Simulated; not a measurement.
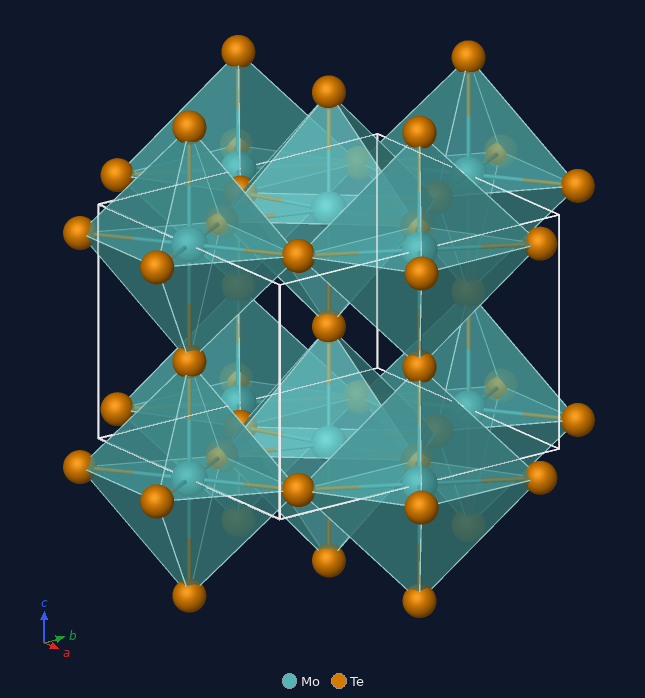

Polyhedral drawing of the structure, looking slightly off an axis. The conventional unit cell is drawn as a box. Some atoms of the next cells are drawn as well.

Characterise what is shown.

The material is Te3Mo. Space group P6/mmm (No. 191), lattice primitive hexagonal. One cell contains 9 Te, 3 Mo, 12 atoms in all. The polyhedra are MoTe6 octahedra; they share corners. Each Mo atom is coordinated by six Te in a distorted octahedral arrangement. Around each Te lie two Mo. The bonds build a three-dimensional framework.

The model was built from a structure listed in the Materials Project, with elements exchanged, so it need not be a known form of the compound. The geometry comes from a coarse first relaxation with DFT PBE+U, scalar-relativistic, plane waves, PAW.

Timing: the PBE+U cell relaxation behind this (12 atoms in its input) took 2.1 min of wall time on 2 threads of Intel Xeon Platinum 8375C (Ice Lake), with a peak memory of 1.3 GiB. The host was shared, so the time is rough. The program was a development build.
